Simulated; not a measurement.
Single-point calculation of Au

System: Au (1 atom in the cell).
Method: DFT, PBE, plane waves, PAW, no spin polarisation.

The structure derives from an entry of the Crystallography Open Database. Figures and captions count atoms from 1; the log counts them from 0 in places.

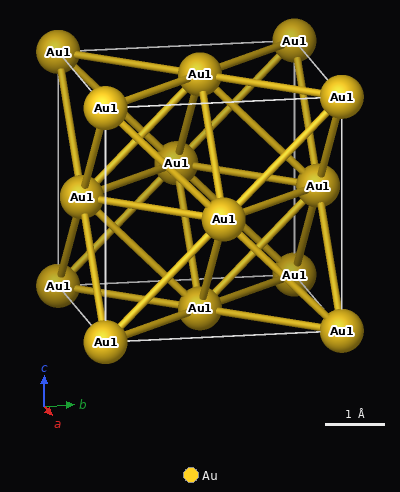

Fig. 1: The structure as given in the input (ball-and-stick view of the cell 4 times as large as that of the calculation, set on its symmetry axes, seen slightly off an axis; atoms are numbered from 1 in the order of the input).

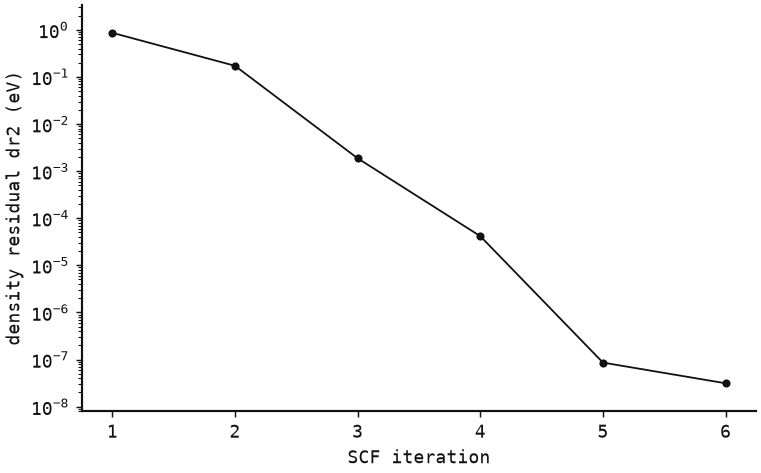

Fig. 2: Convergence of the self-consistent field: density residual dr2 against the SCF iteration. The residual falls at every step.

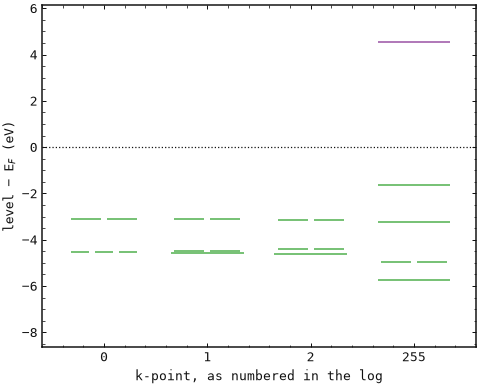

Fig. 3: Kohn–Sham levels near the Fermi level (dotted) at the few k-points that the log prints; levels within 0.02 eV of each other stand side by side. The system is metallic on the full mesh.

The input and output of the run follow.

The input:
```yaml
crystal:
  lattice:
    - [0.0, 2.0651995008, 2.0651995008]
    - [2.0651995008, 0.0, 2.0651995008]
    - [2.0651995008, 2.0651995008, 0.0]
  atoms:
    - { symbol: Au, position: [0.0, 0.0, 0.0] }
basis:
  ecutwfc: 420
kpoints:
  mp_grid: { grid: [20, 20, 20] }
hamiltonian:
  xc: pbe
scf:
  occupations: { method: fermi_dirac, width: 0.15 }
  initial_density: { chi_scale: 0.3 }
  n_extra_bands: 2
output:
  forces: true
  eigenvalues: true
  stress: true
```

Launch command:
```bash
dft run input.yaml --threads 1 --pin off --max-ram 3072MiB --backend cpu --events-out ev --progress --plain --runs-dir out
```

Log:
```
scf.n_extra_bands = 2 over 10 filled bands (N_el = 19.0): the run solves 12 bands
Engine: dft, x86_64-unknown-linux-gnu
Pseudopotentials: kind: paw
Pseudopotential: Au, paw, valence charge 19, recommended cutoff 420 eV (normal), Au.paw
Functional definition: PBE
  parameter kappa = 0.804
  parameter beta = 0.06672455060314922
  exchange = pbe_x(kappa = kappa, mu = beta*pi^2/3)
  correlation = pbe_c(beta = beta)
Crystal: 1 atoms, lattice volume = 17.616 Å³
Basis set: ecut = 420 eV, 331 PW (Γ), exchange–correlation on 40×40×40 points (8 copies of the dense FFT grid, shifted against one another)
Bands: 12, of which v1, the nominal top of the filled ones, is band 10 counted from 1 (9 counted from 0)
Symmetry: 48 space group operations
Space group: Fm-3m (ITA 225), of the structure as read, at distance tolerance 2.6e-5 Å
k-points: 256 of 8000
Non-local potential: Au, projectors of the file, l = 0: 3, l = 1: 2, l = 2: 2, l = 3: 1
PAW form: soft (Blöchl's): semilocal exchange-correlation on the pseudo side does not see the compensation charge
PAW one-centre angular grid: Au, 590 points (default); XC on 64 Gauss nodes
Initial density: superposition of atomic densities (chi_scale 0.3, normalization cell)
Initial wavefunctions: pseudopotential atomic-orbital guess
Functional: x = pbe(κ = 0.804, μ = 0.2195149727645171), c = pbe(β = 0.06672455060314922)
SCF iter   1: F=—  HF=-13149.585195 eV  |F-HF|=—  |Δ(HF+E_count)|=         —  Δρ=6.59e-2  dr2=8.62e-1  ethr=3.10e-3  ⟨swp⟩=4.0  Hψ=14888  notcnv=0
preconditioner: auto → none  [metal: Δε(μ)=0.010 eV  Ē_g=11.780 eV  σ=0.150 eV  W_gap=0.02  n_scr=8 (ndim 8)  ℏωp=29.3 eV  f_vac=0.000  D(μ)=0.32/eV (n_scr^D=0)  sad-step TF]
SCF iter   2: F=—  HF=-13149.378399 eV  |F-HF|=—  |Δ(HF+E_count)|=   2.07e-1  Δρ=2.99e-2  dr2=1.72e-1  ethr=3.10e-3  ⟨swp⟩=2.0  Hψ=5693  notcnv=0
SCF iter   3: F=—  HF=-13149.333741 eV  |F-HF|=—  |Δ(HF+E_count)|=   4.47e-2  Δρ=5.06e-3  dr2=1.87e-3  ethr=9.03e-4  ⟨swp⟩=2.0  Hψ=4976  notcnv=0
SCF iter   4: F=—  HF=-13149.335543 eV  |F-HF|=—  |Δ(HF+E_count)|=   1.80e-3  Δρ=5.82e-4  dr2=4.16e-5  ethr=9.82e-6  ⟨swp⟩=2.0  Hψ=5145  notcnv=0
SCF iter   5: F=—  HF=-13149.335537 eV  |F-HF|=—  |Δ(HF+E_count)|=   5.40e-6  Δρ=3.72e-5  dr2=8.61e-8  ethr=5.26e-10  ⟨swp⟩=4.1  Hψ=18375  notcnv=0
SCF iter   6: F=-13149.335537 eV  HF=-13149.335537 eV  |F-HF|=2.52e-8  |Δ(HF+E_count)|=   4.53e-9  Δρ=1.40e-5  dr2=3.13e-8  ethr=4.53e-10  ⟨swp⟩=2.1  Hψ=12099  notcnv=0
SCF 1 converged in 6 iterations: F = -13149.335537 eV  dr2 = 3.13e-8
  greatest PAW one-centre occupation: 1.000 electrons in one spin orbital (limit 2), on the Au atom at site 0 (counted from 0), in its partial waves of l = 0
SCF converged after 6 iterations
Free energy (F): -13149.335537 eV
Harris-Foulkes:  -13149.335537 eV  (|F-HF|=2.52e-8)
Internal energy: -13149.314844 eV  (E = F + TS)
E sigma→0 (E₀):  -13149.325191 eV
Entropy (-TS):   -0.020693 eV (-20.693 meV/atom)
Fermi energy:    19.752517 eV
--- Per-component energies (eV) ---
  E_band       = -221.198798
  E_kinetic    = 604.482877
  E_local      = -1753.394551  (includes V_loc(G=0)·N_el)
  E_nonlocal   = 74.318655
  E_hartree    = 744.988948
  E_xc         = -227.866575
  E_vxc        = -275.043865  (∫ρ·V_xc dr)
  E_paw        = -9706.729654  (= ΣΔE_a)
  E_vpaw       = -361.550892  (= ΣTr[D̂ρ^β])
  E_aug_tail   = 0.001423  (compensation charges beyond the density's cutoff)
  E_ewald      = -2885.115968
  E_smearing   = -0.020693  (= −TS)
  E_closure    = 0.000000  (closes the sum)
  Σ components = -13149.335537   (vs F -13149.335537, Δ=0.00e0)
--- Forces (eV/Å), atoms counted from 1 ---
  atom   1  Au    -0.00000000     0.00000000     0.00000000
  max |Σ_I F_I| component: 5.75e-32 eV/Å
--- Stress (GPa, compression-positive) ---
        2.995903      -0.000000      -0.000000
        0.000000       2.995903      -0.000000
        0.000000       0.000000       2.995903
  P = ⅓ Tr σ = 2.9959 GPa (29.959 kbar)
--- Band table (eV; the first three rows and the last of 256) ---
  k-point 0: bands = ["-85.5899", "-36.9513", "-36.9513", "-36.9513", "10.2180", "15.2229", "15.2229", "15.2229", "16.6566", "16.6566", "34.2531", "38.0635"]
  k-point 1: bands = ["-85.5897", "-36.9560", "-36.9520", "-36.9520", "10.3032", "15.1957", "15.2520", "15.2520", "16.6434", "16.6434", "34.3493", "37.4762"]
  k-point 2: bands = ["-85.5890", "-36.9698", "-36.9541", "-36.9541", "10.5534", "15.1244", "15.3302", "15.3302", "16.6142", "16.6142", "34.5770", "36.2048"]
  k-point 255: bands = ["-85.5768", "-37.0799", "-37.0799", "-37.0265", "14.0267", "14.7881", "14.7881", "16.5221", "18.1009", "24.2959", "25.9352", "25.9352"]
```

Results in brief:

- outcome: converged
- space group (tolerance 0.01 Å): Fm-3m (225)
- electrons treated: 19
- free energy: −13149.3355 eV
- Fermi energy: 19.753 eV
- gap on the k-point mesh: none (metallic)
- pressure: 3.00 GPa
- largest force (length of the vector): under 0.001 eV/Å
- hardware: 1 thread of AMD EPYC (Zen 3), 32 GiB of memory available, shared host
- wall time: 3.3 s
- peak memory: 0.35 GiB

Settings chosen away from the usual ones: scf.initial_density.chi_scale set to 0.3; scf.n_extra_bands set to 2. Results for this metal are sensitive to the k-point mesh. Spin–orbit coupling is left out, which matters for Au.
